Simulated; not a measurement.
# AlN: density of states around the gap, and what it means for S

AlN (space group P6₃mc, No. 186); a = 3.113 Å and c = 4.981 Å. Bands from the unnamed code (LDA and spin–orbit coupling, 18 × 18 × 8 k-points) were interpolated to a fine mesh. The Boltzmann equation is solved for rigid bands with a constant relaxation time τ. The cell is the measured one.

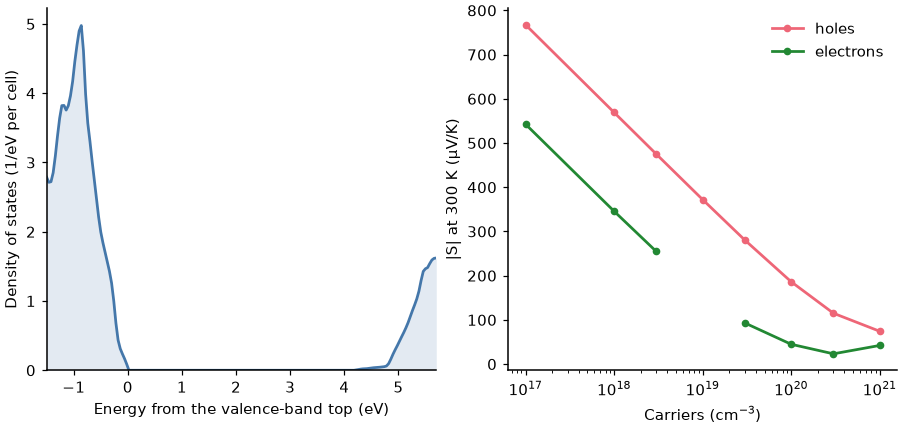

The computed gap is 4.21 eV; gaps from LDA are as a rule too small. Within 0.3 eV of the edges of the gap the cell has 0.14 states below and 0.0060 above, both spins counted. Where an edge holds more states, the same number of carriers leaves the Fermi level further out of the band, so |S| is larger for holes: 186 against 45 µV/K for electrons at 10²⁰ cm⁻³. Points that the mesh of k-points doesn't resolve are missing.

Measured cost of this study's runs, whether or not they are used above (AlN, 4 atoms), all on 4 threads of Intel Xeon Platinum 8488C (Sapphire Rapids), shared host:

| program | run | level | k-mesh | cutoff | dense mesh | runs | wall time |
| --- | --- | --- | --- | --- | --- | --- | --- |
| unnamed code | SCF | LDA | 6×6×4 | 420 eV | – | 1 | 1.5 s |
| unnamed code | relaxation of atoms | LDA | 9×9×6 | 420 eV | – | 1 | 2.6 s |
| unnamed code | SCF, dense-mesh levels and bands, from a saved state | LDA | 9×9×6 | 420 eV | 24×24×12 | 1 | 4.7 s |
| unnamed code | SCF and states at listed k-points, from a saved state | LDA | 9×9×6 | 420 eV | – | 2 | 2 to 2.2 s each |
| BoltzTraP2 | BoltzTraP2 interpolation and integration | LDA | – | – | 24×24×12 | 1 | 7.2 s |
| unnamed code | DFPT phonons | LDA | 9×9×6 | 420 eV | – | 1 | 17 s |
| unnamed code | SCF | LDA, spin-orbit | 9×9×6 | 420 eV | – | 1 | 2.3 s |
| unnamed code | SCF, dense-mesh levels and bands, from a saved state | LDA, spin-orbit | 9×9×6 | 420 eV | 18×18×8 | 1 | 10 s |
| unnamed code | SCF and states at listed k-points, from a saved state | LDA, spin-orbit | 9×9×6 | 420 eV | – | 3 | 2.9 to 10 s each |
